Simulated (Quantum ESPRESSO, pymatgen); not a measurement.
# ZnO (zincite): is the PBE cell converged?, part 2 of 2

A determination of ZnO (zincite) (The Canadian Mineralogist 23 647 1985; from the Crystallography Open Database) has the symmetry P6_3mc by its coordinates and, in the standard setting, a = 3.2494 Å, c = 5.2038 Å, at 293 K. Of 2 other database entries left by a screen for date, conditions and known doubts (one for each paper, copies merged, outliers from papers on other subjects dropped), 1 agrees within 0.3 % on the edges; their volumes differ by -0.8 to 0.0 %. An edge of 3.24945 Å at 298 K is reported in arxiv:0808.0492. The database also has entries of this formula in Fm-3m and F-43m, which weren't examined. The runs start from another database entry of the same phase, one of these (a = 3.2493 Å, c = 5.2057 Å). The calculations give a static lattice, without the thermal and zero-point expansion that the measured cell holds, so a cell somewhat smaller than measured can be the better one. Before PBE is judged against this, how far do numerical settings move its result?

Plane-wave DFT relaxations.

So far. Step 3 (PBE, k-mesh 4×4×2): PBE, k-mesh 4×4×2: volume error +3.9 %, against +3.9 % for PBE; the edges move by 0.18 % at most. Step 4 (PBE, cutoff 735 eV): PBE, cutoff 735 eV: volume error +3.7 %, against +3.9 % for PBE; the edges move by 0.08 % at most.

## Step 5: PBE, cutoff 408 eV

Level of this step: DFT, PBE, plane waves, GBRV 1.5 ultrasoft potentials, scalar-relativistic, no spin, cell and ions relaxed at zero pressure, no thermal or zero-point expansion (Quantum ESPRESSO).

This run takes the base input with another plane-wave cutoff, for wavefunctions and density alike. Stress converges more slowly with the basis than energy does, so cells feel a low cutoff first.

Contents of pw.in:

```
&control
  calculation = 'vc-relax'
  pseudo_dir = './'
  outdir = './tmp'
  disk_io = 'none'
  tstress = .true.
  tprnfor = .true.
  forc_conv_thr = 3.89e-04
  etot_conv_thr = 1.0e-4
  nstep = 60
/
&system
  ibrav = 0
  nat = 4
  ntyp = 2
  ecutwfc = 30
  ecutrho = 180
  occupations = 'smearing'
  smearing = 'fd'
  degauss = 0.00367
/
&electrons
  conv_thr = 2.0e-08
  mixing_beta = 0.4
  electron_maxstep = 120
/
&ions
/
&cell
  press_conv_thr = 0.15
/
ATOMIC_SPECIES
  Zn 65.380 zn_pbe_v1.uspp.F.UPF
  O 15.999 o_pbe_v1.2.uspp.F.UPF
CELL_PARAMETERS angstrom
  3.24930800 0.00000000 0.00000000
  -1.62465400 2.81398327 0.00000000
  0.00000000 0.00000000 5.20570900
ATOMIC_POSITIONS crystal
  Zn 0.33333333 0.66666667 0.50000000
  Zn 0.66666667 0.33333333 0.00000000
  O 0.66666667 0.33333333 0.37901000
  O 0.33333333 0.66666667 0.87901000
K_POINTS automatic
  9 9 5 0 0 0
```

On the command line:

```console
$ OMP_NUM_THREADS=1 mpirun -n 4 pw.x -nk 4 -in pw.in > pw.x.log
```

The log of the run:

```text
[banner, memory and clock lines left out]
Program PWSCF v.7.5 starts

          URL

     Message from routine setup:
     using ibrav=0 with symmetry is DISCOURAGED, use correct ibrav instead

     G-vector sticks info

     bravais-lattice index     =            0
     lattice parameter (alat)  =       6.1403  a.u.
     unit-cell volume          =     321.2099 (a.u.)^3
     number of atoms/cell      =            4
[...]
Total force =     0.000075     Total SCF correction =     0.000004

     Computing stress (Cartesian axis) and pressure

          total   stress  (Ry/bohr**3)                   (kbar)     P=     -310.72
[...]
-0.00000000  -0.00212156   0.00000000           -0.00     -312.09        0.00
   0.00000000   0.00000000  -0.00209367            0.00        0.00     -307.99

     Message from routine punch:
     Nothing written, as per user request (disk_io='none')

     [... timings left out ...]
[key lines of the parts left out:]
!    total energy              =    -987.67163583 Ry
the Fermi energy is    11.1283 ev
convergence has been achieved in  11 iterations
```

Wall time 35 s (4 MPI ranks of Arm Neoverse V1, shared host); peak memory 0.26 GiB; 2.4 min of CPU time.

Conventional cell: a = 3.1394 Å (-3.38 %), c = 5.0341 Å (-3.26 %); volume 10.742 Å³ an atom.

The last calculation, on a fresh basis, leaves -31.07 GPa. So large a residue means that the walk and the final basis disagree, and the cell can't be trusted at this setting.

PBE, cutoff 408 eV: volume error -9.7 %, against +3.9 % for PBE; the edges move by 4.95 % at most.

It is left out of the comparison.

## Step 6: PBE, k-mesh 12×12×6

This run takes the base input with another k-mesh, to see whether the cell has converged in Brillouin-zone sampling.

Changes to pw.in since step 5:

```diff
@@ -15,4 +15,4 @@
   ntyp = 2
-  ecutwfc = 30
-  ecutrho = 180
+  ecutwfc = 40
+  ecutrho = 240
   occupations = 'smearing'
@@ -44,2 +44,2 @@
 K_POINTS automatic
-  9 9 5 0 0 0
+  12 12 6 0 0 0
```

The log of the run:

```text
[banner, memory and clock lines left out]
Program PWSCF v.7.5 starts

          URL

     Message from routine setup:
     using ibrav=0 with symmetry is DISCOURAGED, use correct ibrav instead

     G-vector sticks info

     bravais-lattice index     =            0
     lattice parameter (alat)  =       6.1403  a.u.
     unit-cell volume          =     321.2099 (a.u.)^3
     number of atoms/cell      =            4
[...]
SCF correction compared to forces is large: reduce conv_thr to get better values

     Computing stress (Cartesian axis) and pressure

          total   stress  (Ry/bohr**3)                   (kbar)     P=        1.90
[...]
0.00000000   0.00001152   0.00000000            0.00        1.69        0.00
   0.00000000   0.00000000   0.00001567            0.00        0.00        2.30

     Message from routine punch:
     Nothing written, as per user request (disk_io='none')

     [... timings left out ...]
[key lines of the parts left out:]
!    total energy              =    -987.83066783 Ry
the Fermi energy is     8.6296 ev
convergence has been achieved in  12 iterations
```

The job ended after 1.7 min (4 MPI ranks; peak memory 0.34 GiB; 6.7 min of CPU time).

Conventional cell: a = 3.2837 Å (+1.05 %), c = 5.2964 Å (+1.78 %); volume 12.364 Å³ an atom.

PBE, k-mesh 12×12×6: volume error +3.9 %, against +3.9 % for PBE; the edges move by 0.00 % at most.

## Step 7: PBE (QE, PseudoDojo)

Quantum ESPRESSO runs PBE again with another set of potentials, PseudoDojo 0.4.1 norm-conserving, and a cutoff of 1143 eV that wasn't tested.

Changes to pw.in since step 6:

```diff
@@ -15,4 +15,4 @@
   ntyp = 2
-  ecutwfc = 40
-  ecutrho = 240
+  ecutwfc = 84
+  ecutrho = 336
   occupations = 'smearing'
@@ -32,4 +32,4 @@
 ATOMIC_SPECIES
-  Zn 65.380 zn_pbe_v1.uspp.F.UPF
-  O 15.999 o_pbe_v1.2.uspp.F.UPF
+  Zn 65.380 Zn.upf
+  O 15.999 O.upf
 CELL_PARAMETERS angstrom
@@ -44,2 +44,2 @@
 K_POINTS automatic
-  12 12 6 0 0 0
+  9 9 5 0 0 0
```

The log of the run:

```text
[banner, memory and clock lines left out]
Program PWSCF v.7.5 starts

          URL

     Message from routine setup:
     using ibrav=0 with symmetry is DISCOURAGED, use correct ibrav instead

     G-vector sticks info

     bravais-lattice index     =            0
     lattice parameter (alat)  =       6.1403  a.u.
     unit-cell volume          =     321.2099 (a.u.)^3
     number of atoms/cell      =            4
[...]
SCF correction compared to forces is large: reduce conv_thr to get better values

     Computing stress (Cartesian axis) and pressure

          total   stress  (Ry/bohr**3)                   (kbar)     P=        0.47
[...]
-0.00000000   0.00000307  -0.00000000           -0.00        0.45       -0.00
   0.00000000   0.00000000   0.00000344            0.00        0.00        0.51

     Message from routine punch:
     Nothing written, as per user request (disk_io='none')

     [... timings left out ...]
[key lines of the parts left out:]
!    total energy              =    -902.41953770 Ry
the Fermi energy is     9.5591 ev
convergence has been achieved in  12 iterations
```

Wall time 1.7 min (4 MPI ranks); peak memory 0.36 GiB; 6.8 min of CPU time.

Conventional cell: a = 3.2819 Å (+1.00 %), c = 5.2781 Å (+1.43 %); volume 12.308 Å³ an atom.

PBE (QE, PseudoDojo): volume error +3.5 %, against +3.9 % for PBE; the edges move by 0.35 % at most; the session doesn't test why.

## Step 8: PBE, cutoff 160 eV

The next run changes the settings shown in the input.

Changes to pw.in since step 7:

```diff
@@ -9,3 +9,3 @@
   etot_conv_thr = 1.0e-4
-  nstep = 60
+  nstep = 30
 /
@@ -15,4 +15,4 @@
   ntyp = 2
-  ecutwfc = 84
-  ecutrho = 336
+  ecutwfc = 11.8
+  ecutrho = 70.8
   occupations = 'smearing'
@@ -32,4 +32,4 @@
 ATOMIC_SPECIES
-  Zn 65.380 Zn.upf
-  O 15.999 O.upf
+  Zn 65.380 zn_pbe_v1.uspp.F.UPF
+  O 15.999 o_pbe_v1.2.uspp.F.UPF
 CELL_PARAMETERS angstrom
```

The log of the run:

```text
[banner, memory and clock lines left out]
Program PWSCF v.7.5 starts

          URL

     Message from routine setup:
     using ibrav=0 with symmetry is DISCOURAGED, use correct ibrav instead

     G-vector sticks info

     bravais-lattice index     =            0
     lattice parameter (alat)  =       6.1403  a.u.
     unit-cell volume          =     321.2099 (a.u.)^3
     number of atoms/cell      =            4
     number of atomic types    =            2
     number of electrons       =        52.00
     number of Kohn-Sham states=           31
     kinetic-energy cutoff     =      11.8000  Ry
     charge density cutoff     =      70.8000  Ry
     scf convergence threshold =      2.0E-08
     mixing beta               =       0.4000
     number of iterations used =            8  plain     mixing
     energy convergence thresh.=      1.0E-04
     force convergence thresh. =      3.9E-04
     press convergence thresh. =      1.5E-01
     Exchange-correlation= SLA  PW   PBE  PBE
                           (   1   4   3   4   0   0   0)
     nstep                     =           30

     celldm(1)=   6.140302  celldm(2)=   0.000000  celldm(3)=   0.000000
     celldm(4)=   0.000000  celldm(5)=   0.000000  celldm(6)=   0.000000

     crystal axes: (cart. coord. in units of alat)
               a(1) = (   1.000000   0.000000   0.000000 )
               a(2) = (  -0.500000   0.866025   0.000000 )
               a(3) = (   0.000000   0.000000   1.602098 )

     reciprocal axes: (cart. coord. in units 2 pi/alat)
               b(1) = (  1.000000  0.577350 -0.000000 )
               b(2) = (  0.000000  1.154701  0.000000 )
               b(3) = (  0.000000 -0.000000  0.624182 )

     PseudoPot. # 1 for Zn read from file:
     ./zn_pbe_v1.uspp.F.UPF
     Pseudo is Ultrasoft, Zval = 20.0
     Generated by new atomic code, or converted to UPF format
     Using radial grid of  943 points,  6 beta functions with:
                l(1) =   0
                l(2) =   0
                l(3) =   1
[...]
Q(r) pseudized with  8 coefficients,  rinner =    1.100   1.100   1.100
                                                       1.100   1.100

     PseudoPot. # 2 for O  read from file:
     ./o_pbe_v1.2.uspp.F.UPF
     Pseudo is Ultrasoft + core correction, Zval =  6.0
     Generated by new atomic code, or converted to UPF format
     Using radial grid of  737 points,  5 beta functions with:
[...]
l(4) =   1
                l(5) =   2
     Q(r) pseudized with  8 coefficients,  rinner =    0.900   0.900   0.900
                                                       0.900   0.900

     atomic species   valence    mass     pseudopotential
     Zn               20.00    65.38000     Zn( 1.00)
[...]
new conv_thr            =       0.0000000002 Ry

     new unit-cell volume =    120.83073 a.u.^3 (    17.90527 Ang^3 )
     density =     15.09422 g/cm^3

CELL_PARAMETERS (angstrom)
[...]
ATOMIC_POSITIONS (crystal)
[...]
NEW-OLD atomic charge density approx. for the potential
     New effective cutoffs (rho, wfc):  136.19   22.78

     Check: negative core charge=   -0.000027

     per-process dynamical memory:    14.8 Mb

     Self-consistent Calculation

     iteration #  1     ecut=    11.80 Ry     beta= 0.40
     Davidson diagonalization with overlap
     ethr =  1.00E-06,  avg # of iterations =  1.0

     Threshold (ethr) on eigenvalues was too large:
     Diagonalizing with lowered threshold

     Davidson diagonalization with overlap
     ethr =  1.00E-13,  avg # of iterations =  1.0

     End of self-consistent calculation
     [... eigenvalues left out ...]
     the Fermi energy is    37.5877 ev

!    total energy              =    -982.22311801 Ry
     estimated scf accuracy    <          1.4E-11 Ry
     smearing contrib. (-TS)   =      -0.00000000 Ry
     internal energy E=F+TS    =    -982.22311801 Ry

     The total energy is F=E-TS. E is the sum of the following terms:
     one-electron contribution =    -479.46794517 Ry
     hartree contribution      =     302.57540035 Ry
     xc contribution           =    -102.42418257 Ry
     ewald contribution        =    -702.90639063 Ry

     convergence has been achieved in   1 iterations

     Forces acting on atoms (cartesian axes, Ry/au):

[...]
atom    3 type  2   force =     0.00000000   -0.00000000    0.00008322
     atom    4 type  2   force =     0.00000000    0.00000000    0.00008322

     Total force =     0.000166     Total SCF correction =     0.000001

     Computing stress (Cartesian axis) and pressure

          total   stress  (Ry/bohr**3)                   (kbar)     P=        7.77
[...]
-0.00000000   0.00005000  -0.00000000           -0.00        7.35       -0.00
  -0.00000000  -0.00000000   0.00005841           -0.00       -0.00        8.59

     Message from routine bfgs:
     history already reset at previous step: exiting
     Energy error            =      2.9E-07 Ry
     Gradient error          =      8.3E-05 Ry/Bohr
     Cell gradient error     =      8.6E+00 kbar

     bfgs failed after  14 scf cycles and  11 bfgs steps, convergence not achieved
     (criteria: energy <  1.0E-04 Ry, force <  3.9E-04 Ry/Bohr, cell <  1.5E-01 kbar)

     End of BFGS Geometry Optimization

     Final enthalpy           =    -982.2231180142 Ry

     File ./tmp/pwscf.bfgs deleted, as requested
Begin final coordinates
     new unit-cell volume =    120.83073 a.u.^3 (    17.90527 Ang^3 )
     density =     15.09422 g/cm^3

CELL_PARAMETERS (angstrom)
[...]
-1.175505570   2.036036031  -0.000000000
  -0.000000000  -0.000000000   3.740594529

ATOMIC_POSITIONS (crystal)
[...]
O                0.6666666700        0.3333333300        0.3814133154
O                0.3333333300        0.6666666700        0.8814133154
End final coordinates

     Message from routine punch:
     Nothing written, as per user request (disk_io='none')
     Message from routine punch:
     Nothing written, as per user request (disk_io='none')

     [... timings left out ...]
```

It took 15 s on 4 MPI ranks; peak memory 0.19 GiB.

The run stopped without converging, so none of its numbers is a property of the system.

The fault put into the input: cutoff far too low (ecut = 160).

An incomplete basis adds a spurious (Pulay) stress, which drives the cell away from its true size. The cure is the recommended cutoff or more.

## Step 9: Side by side

```tsv
run	Δa (%)	Δc (%)	c/a	ΔV (%)	largest atom shift from the start (Å)	wall time
PBE	+1.06	+1.78	1.6130	+3.9	0.001	52 s
PBE, k-mesh 4×4×2	+1.15	+1.60	1.6085	+3.9	0.002	14 s
PBE, cutoff 735 eV	+0.98	+1.73	1.6135	+3.7	0.000	86 s
PBE, k-mesh 12×12×6	+1.05	+1.78	1.6130	+3.9	0.001	1.7 min
PBE (QE, PseudoDojo)	+1.00	+1.43	1.6082	+3.5	0.003	1.7 min
```

The measured c/a is 1.6015. Shifts are changes of fractional coordinates times the final cell. Quantum ESPRESSO times are on 4 MPI ranks of Arm Neoverse V1, shared host.

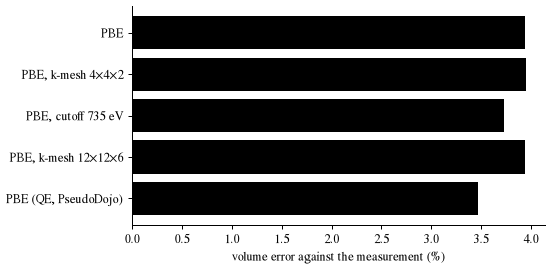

Volume error of each run; bars to the left are cells smaller than measured.

## Step 10: Summary of results

| Property | Result |
| --- | --- |
| measured volume | 11.896 Å³ an atom |
| PBE, base settings | 12.365 Å³ an atom (+3.9 %) |
| range over the runs of the table | +3.5 to +3.9 % |

In words: Among the runs of the table, settings and potentials move the PBE volume by 0.5 points at most (PBE (QE, PseudoDojo)) and single edges by 0.35 %, against a volume error of +3.9 % in the base run. A denser mesh and a higher cutoff move no edge by more than 0.08 %. With other potentials the volume differs by -0.5 points (PBE (QE, PseudoDojo)); their own cutoffs and meshes weren't tested, so this compares set-ups and not programs. Thermal and zero-point motion add to the measured volume, from a few tenths of a percent in stiff or open networks to a few percent in soft salts, soft metals and crystals of the lightest elements. A static lattice lacks it, so the fair target lies below the measured volume, by an amount that wasn't calculated. The other entries differ from the reference by up to 0.8 % in volume. The series held 9 more runs that this account leaves out, of which 1 used unsound settings on purpose. Their results may lie outside the ranges given here.

[Logs are printed without paths, hosts, clocks, repeated set-up lines and the standing remarks that a program may print on its own settings, such as how far it seeks lower states.]

[Hosts, paths, dates, database ids (printed as entryN), source tags and the programs' standing remarks are cut or masked in the printed files.]

[Quantum ESPRESSO's closing line is left out.]
